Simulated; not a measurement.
## A frame of liquid (K,Li)2CO3 from 900 K (180 atoms): geometry optimisation

How does a frame of liquid (K,Li)2CO3 from 900 K (180 atoms) relax, and what do bonds, charges and levels look like afterwards?

Calculated with an electronic-structure code; Kohn-Sham DFT, PBE, PAW (set soft_2), plane waves.

### 1. The structure

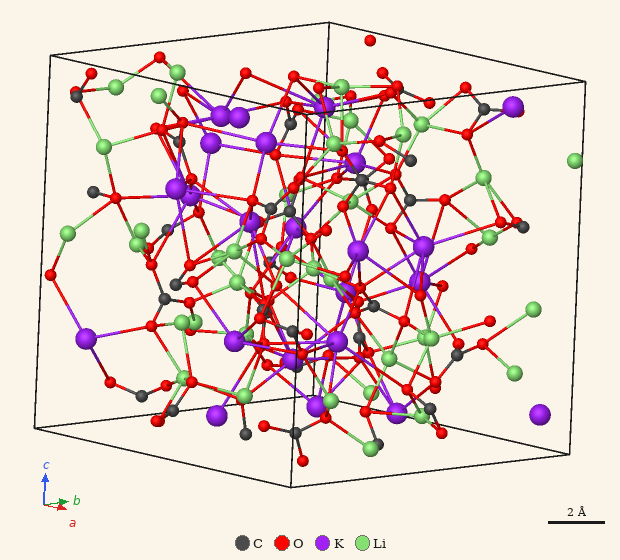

Start, viewed slightly off an axis; carbon dark grey, oxygen red, potassium purple, lithium green. Bonds to atoms that aren't drawn are left out. Some periodic images of atoms are drawn too.

The cell holds 180 atoms: 30 C, 90 O, 23 K and 37 Li. Its edges and angles: a = 13.627 Å, b = 13.627 Å, c = 13.627 Å, α = 90.0°, β = 90.0°, γ = 90.0°. 23 K+, 37 Li+, 30 CO3 2- placed at random, at 1.94 g/cm³; overlaps pushed apart, then 10 ps at 1300 K with harmonic planar carbonate ions with charges +1 on C and -1 on O; Joung-Cheatham ions (J. Phys. Chem. B 112, 9020 (2008)); charges of ions scaled by 0.8. Snapshot after 20 ps at 900 K and fixed volume. The starting density is a measured one.

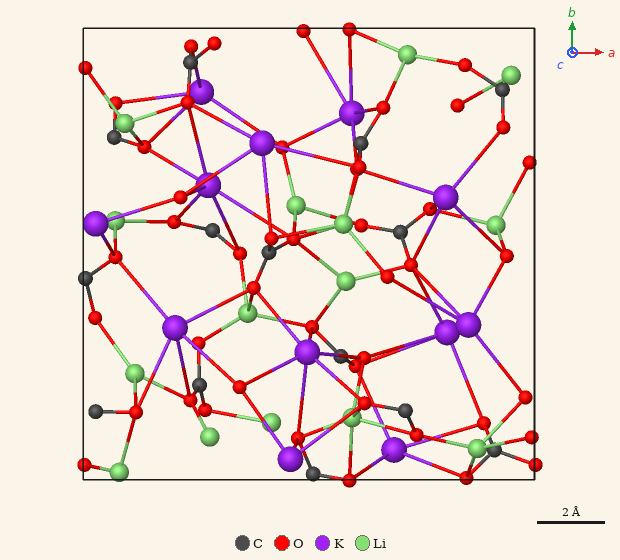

A slice 6 Å thick through the middle of the cell.

Before any run, some limits are plain. The network of bonds at the start is that of the classical potential that made the cell. Only the Γ point is sampled, in a cell whose shortest periodic width is 14 Å.

### 2. Single point at the start

The forces at the start show how far the geometry lies from a minimum of this functional.

Input file input.yaml:

```yaml
crystal:
  lattice:
    - [13.62692, 0.0, 0.0]
    - [0.0, 13.62692, 0.0]
    - [0.0, 0.0, 13.62692]
  atoms:
    - { symbol: C, position: [0.10428, 0.00336, 0.90587] }
    - { symbol: O, position: [0.12764, 0.97007, 0.82532] }
    - { symbol: O, position: [0.03351, 0.06578, 0.90122] }
    - { symbol: O, position: [0.16305, 0.99837, 0.97718] }
    - { symbol: C, position: [0.43819, 0.08729, 0.10914] }
    - { symbol: O, position: [0.46764, 0.00249, 0.09361] }
    - { symbol: O, position: [0.46212, 0.12918, 0.18578] }
    - { symbol: O, position: [0.36319, 0.10916, 0.06728] }
    - { symbol: C, position: [0.1095, 0.8343, 0.10865] }
    - { symbol: O, position: [0.03062, 0.86576, 0.10516] }
    - { symbol: O, position: [0.09309, 0.7428, 0.11877] }
    - { symbol: O, position: [0.19003, 0.87143, 0.1481] }
    - { symbol: C, position: [0.91113, 0.06548, 0.39872] }
    - { symbol: O, position: [0.8877, 0.12479, 0.3292] }
    - { symbol: O, position: [0.84902, 0.0036, 0.42949] }
    - { symbol: O, position: [0.00231, 0.03246, 0.40841] }
    - { symbol: C, position: [0.50936, 0.01229, 0.46487] }
    - { symbol: O, position: [0.47549, 0.09157, 0.50443] }
    - { symbol: O, position: [0.48804, 0.9941, 0.37092] }
    - { symbol: O, position: [0.5898, 0.99779, 0.48652] }
    - { symbol: C, position: [0.92886, 0.86423, 0.61047] }
    - { symbol: O, position: [0.84589, 0.9185, 0.60419] }
    - { symbol: O, position: [0.00433, 0.91236, 0.58674] }
    - { symbol: O, position: [0.93081, 0.78051, 0.63095] }
    - { symbol: C, position: [0.00461, 0.44576, 0.49256] }
    - { symbol: O, position: [0.07133, 0.49285, 0.54668] }
    - { symbol: O, position: [0.93847, 0.4954, 0.46153] }
    - { symbol: O, position: [0.02617, 0.35837, 0.45496] }
    - { symbol: C, position: [0.4114, 0.50346, 0.60237] }
    - { symbol: O, position: [0.46596, 0.53298, 0.53557] }
    - { symbol: O, position: [0.37758, 0.42487, 0.57576] }
    - { symbol: O, position: [0.41693, 0.5343, 0.69219] }
    [... 142 atom lines left out ...]
    - { symbol: Li, position: [0.1177, 0.09707, 0.76471] }
    - { symbol: Li, position: [0.24409, 0.86435, 0.78736] }
    - { symbol: Li, position: [0.79752, 0.8363, 0.72421] }
    - { symbol: Li, position: [0.13307, 0.62448, 0.2181] }
    - { symbol: Li, position: [0.59571, 0.13712, 0.55677] }
    - { symbol: Li, position: [0.39983, 0.02367, 0.9528] }
kpoints:
  mp_grid: { grid: [1, 1, 1] }
hamiltonian:
  xc: pbe
scf:
  occupations: { method: gaussian, width: 0.025 }
output:
  forces: true
  stress: true
  populations: true
  dos:
    method: { smearing: { sigma: 0.1 } }
    de: 0.1
    projected: { site_lists: { C: [C], K: [K], Li: [Li], O: [O] } }
  eigenvalues: true
```

Run with:

```console
$ dft run input.yaml --threads 4 --pin off --max-ram 8192MiB --backend cpu --events-out ev --progress --plain --runs-dir out
```

Numbers of over 12 decimals in the logs are rounded to 6 here.

What it wrote:

```text
Engine: dft, x86_64-unknown-linux-gnu
Pseudopotentials: kind: paw
Pseudopotential: C, paw, valence charge 4, recommended cutoff 420 eV (normal), C.paw
Pseudopotential: O, paw, valence charge 6, recommended cutoff 420 eV (normal), O.paw
Pseudopotential: K, paw, valence charge 9, recommended cutoff 420 eV (normal), K.paw
Pseudopotential: Li, paw, valence charge 3, recommended cutoff 420 eV (normal), Li.paw
[... 5 lines on functional and potentials left out ...]
Crystal: 180 atoms, lattice volume = 2530.423 Å³
Basis set: ecut = 420 eV, 49509 PW (Γ), exchange–correlation on 192×192×192 points (8 copies of the dense FFT grid, shifted against one another)
Bands: 669, of which v1, the nominal top of the filled ones, is band 489 counted from 1 (488 counted from 0)
Symmetry: 1 space group operations
Space group: P1 (ITA 1), of the structure as read, at distance tolerance 1.4e-4 Å
k-points: 1
[... 9 lines on functional and potentials left out ...]
Initial density: superposition of atomic densities (neutral atoms: chi_scale 0, normalization atom), corrected by the library's trained network
Initial wavefunctions: pseudopotential atomic-orbital guess
Functional: x = pbe(κ = 0.804, μ = 0.219515), c = pbe(β = 0.066725)
SCF iter   1: F=—  HF=-101603.313965 eV  |F-HF|=—  |Δ(HF+E_count)|=         —  Δρ=2.75e-3  dr2=2.73e-1  ethr=1.77e-3  ⟨swp⟩=6.0  Hψ=2890  notcnv=0  defer=88
preconditioner: auto → Resta (q_TF=auto, 2.329 Å⁻¹)  ε∞=2.9  [insulator: Δε(μ)=2.418 eV  Ē_g=15.466 eV  σ=0.025 eV  W_gap=1.00  n_scr=514 (ndim 8)  ℏωp=21.5 eV  f_vac=0.180  D(μ)=0.00/eV (n_scr^D=0)  ε∞_Penn≈2.9]
SCF iter   2: F=—  HF=-101603.289042 eV  |F-HF|=—  |Δ(HF+E_count)|=   2.49e-2  Δρ=1.42e-3  dr2=6.48e-2  ethr=2.79e-5  ⟨swp⟩=2.0  Hψ=1114  notcnv=0  defer=176
SCF iter   3: F=—  HF=-101603.304493 eV  |F-HF|=—  |Δ(HF+E_count)|=   1.55e-2  Δρ=6.94e-4  dr2=2.22e-2  ethr=6.63e-6  ⟨swp⟩=2.0  Hψ=899  notcnv=0  defer=176
SCF iter   4: F=—  HF=-101603.306877 eV  |F-HF|=—  |Δ(HF+E_count)|=   2.38e-3  Δρ=2.79e-4  dr2=2.78e-3  ethr=2.27e-6  ⟨swp⟩=2.0  Hψ=899  notcnv=0  defer=176
SCF iter   5: F=—  HF=-101603.307287 eV  |F-HF|=—  |Δ(HF+E_count)|=   4.11e-4  Δρ=1.49e-4  dr2=5.23e-4  ethr=2.85e-7  ⟨swp⟩=2.0  Hψ=921  notcnv=0  defer=176
SCF iter   6: F=—  HF=-101603.307421 eV  |F-HF|=—  |Δ(HF+E_count)|=   1.34e-4  Δρ=5.69e-5  dr2=7.29e-5  ethr=5.34e-8  ⟨swp⟩=2.0  Hψ=922  notcnv=0  defer=176
SCF iter   7: F=—  HF=-101603.308153 eV  |F-HF|=—  |Δ(HF+E_count)|=   7.32e-4  Δρ=2.35e-5  dr2=1.28e-5  ethr=7.46e-9  ⟨swp⟩=3.0  Hψ=1157  notcnv=0  defer=176
SCF iter   8: F=—  HF=-101603.308155 eV  |F-HF|=—  |Δ(HF+E_count)|=   1.58e-6  Δρ=9.31e-6  dr2=2.09e-6  ethr=1.31e-9  ⟨swp⟩=3.0  Hψ=1063  notcnv=0  defer=176
SCF iter   9: F=—  HF=-101603.308156 eV  |F-HF|=—  |Δ(HF+E_count)|=   9.94e-7  Δρ=3.23e-6  dr2=2.68e-7  ethr=2.13e-10  ⟨swp⟩=3.0  Hψ=1046  notcnv=0  defer=176
SCF iter  10: F=-101603.308156 eV  HF=-101603.308156 eV  |F-HF|=2.30e-8  |Δ(HF+E_count)|=   1.34e-7  Δρ=1.78e-6  dr2=7.21e-8  ethr=1.02e-11  ⟨swp⟩=14.0  Hψ=3893  notcnv=0
SCF 1 converged in 10 iterations: F = -101603.308156 eV  dr2 = 7.21e-8
  greatest PAW one-centre occupation: 1.000 electrons in one spin orbital (limit 2), on the Li atom at site 148 (counted from 0), in its partial waves of l = 0
SCF converged after 10 iterations
Free energy (F): -101603.308156 eV
Harris-Foulkes:  -101603.308156 eV  (|F-HF|=2.30e-8)
Internal energy: -101603.308156 eV  (E = F + TS)
E sigma→0 (E₀):  -101603.308156 eV
Fermi energy:    4.499606 eV
--- Per-component energies (eV) ---
  E_band       = -9439.831367
  E_kinetic    = 25346.385127
  E_local      = -73110.395698  (includes V_loc(G=0)·N_el)
  E_nonlocal   = 4244.777852
  E_hartree    = 26637.951254
  E_xc         = -11607.779719
  E_vxc        = -14583.846725  (∫ρ·V_xc dr)
  E_paw        = -36017.249378  (= ΣΔE_a)
  E_vpaw       = -4612.867750  (= ΣTr[D̂ρ^β])
  E_aug_tail   = 0.225342  (compensation charges beyond the density's cutoff)
  E_ewald      = -37097.222936
  E_smearing   = -0.000000  (= −TS)
  E_closure    = -0.000000  (closes the sum)
  Σ components = -101603.308156   (vs F -101603.308156, Δ=0.00e0)
--- Forces (eV/Å), atoms counted from 1 ---
  atom   1  C      2.75372836     2.85302274     3.45751135
  atom   2  O      1.04813929    -3.86127031    -4.99385091
  atom   3  O     -2.66310899     1.33556790     0.58754475
  atom   4  O     -0.21591853    -0.43907255     1.62881473
  atom   5  C      0.03628644    -3.59569523     2.42876738
  atom   6  O      3.11604090    -4.14718362    -1.44869556
  atom   7  O      2.28164411     3.63225709     4.03400676
  atom   8  O     -5.98175699     3.39150777    -4.16352339
  atom   9  C      6.96446357    -3.58480079     5.65841114
  atom  10  O    -10.23013536    10.27331107    -1.97732051
  atom  11  O      3.60870596    -7.40117981    -0.28230967
  atom  12  O      0.15184024     0.75317978    -2.12661194
  atom  13  C      1.53630432    -3.20679237    -2.59781912
  atom  14  O      0.23136484     2.26025647    -0.71574977
[...]
atom 179  Li     1.24542539    -0.38491548    -0.31259536
  atom 180  Li     0.03416897     0.18105359    -0.67656881
  max |Σ_I F_I| component: 6.39e-5 eV/Å
--- Stress (GPa, compression-positive) ---
        6.023092      -0.597182      -0.386936
       -0.597183       5.574872       0.379419
       -0.386937       0.379419       5.743242
  P = ⅓ Tr σ = 5.7804 GPa (57.804 kbar)
--- Band table (eV) ---
  k-point 0: bands = ["-43.1135", "-42.9500", "-42.9294", "-42.7949", [... 653 levels ...], "11.7285", "11.7455", "11.7742", "11.7991", "11.8373", "11.8610", "11.8888", "11.9159", "11.9258", "11.9350", "12.0035", "12.0304"]
--- Löwdin populations: 180 sites ---
  site symbol       q [e]
     0      C      3.3464
     1      O      6.6546
     2      O      6.7163
[...]
179     Li      2.2436
  spilling = 0.009341 (of n_electrons = 978.000000)
```

Run time: 48 s. Hardware: 4 threads of Intel Xeon Platinum 8488C (Sapphire Rapids), shared host; peak memory 4.3 GiB; 3 min of CPU time.

Numbers from this run:

| Item | Value |
| --- | --- |
| free energy | -101603.3082 eV |
| free energy per atom | -564.4628 eV/atom |
| SCF cycles | 10 |
| pressure | 5.78 GPa |
| r.m.s. force component | 2.401 eV/Å |
| longest force | 14.63 eV/Å |
| Fermi energy | 4.5 eV |
| gap (highest filled to lowest empty level) | 2.097 eV |
| spilling of the projection | 0.009341 |

The r.m.s. force component of 2.4 eV/Å and the pressure of 5.8 GPa set the starting point.

Neighbours are counted within 2.58 Å (O-Li), 1.73 Å (O-C), 3.23 Å (O-K).

Length of the force by element and coordination:

| element | coordination | atoms | mean length of the force (eV/Å) | spread | least | most |
| --- | --- | --- | --- | --- | --- | --- |
| C | all | 30 | 5.10 | 1.85 | 2.34 | 9.77 |
| K | all | 23 | 0.534 | 0.232 | 0.0797 | 1.13 |
| K | 3 | 2 | 0.379 | 0.0669 | 0.312 | 0.446 |
| K | 4 | 2 | 0.680 | 0.281 | 0.399 | 0.961 |
| K | 5 | 6 | 0.608 | 0.236 | 0.480 | 1.13 |
| K | 6 | 12 | 0.536 | 0.184 | 0.117 | 0.798 |
| K | 7 | 1 | 0.0797 | 0 | 0.0797 | 0.0797 |
| Li | all | 37 | 0.713 | 0.283 | 0.168 | 1.34 |
| Li | 2 | 1 | 0.656 | 0 | 0.656 | 0.656 |
| Li | 3 | 3 | 0.866 | 0.291 | 0.464 | 1.15 |
| Li | 4 | 14 | 0.669 | 0.25 | 0.173 | 1.06 |
| Li | 5 | 18 | 0.755 | 0.280 | 0.224 | 1.34 |
| Li | 6 | 1 | 0.168 | 0 | 0.168 | 0.168 |
| O | all | 90 | 4.10 | 2.76 | 0.28 | 14.6 |
| O | 2 | 3 | 2.99 | 0.945 | 1.70 | 3.94 |
| O | 3 | 13 | 3.01 | 1.47 | 0.651 | 5.81 |
| O | 4 | 41 | 4.21 | 2.83 | 0.796 | 14.6 |
| O | 5 | 31 | 4.39 | 3.03 | 0.28 | 13.2 |
| O | 6 | 2 | 6.37 | 1.94 | 4.43 | 8.31 |

(Continued in part 2 of 3.)

[Logs are printed without paths, hosts, clocks, repeated set-up lines and the standing remarks that a program may print on its own settings, such as how far it seeks lower states.]

[Hosts, paths, dates, database ids (printed as entryN), source tags and the programs' standing remarks are cut or masked in the printed files.]
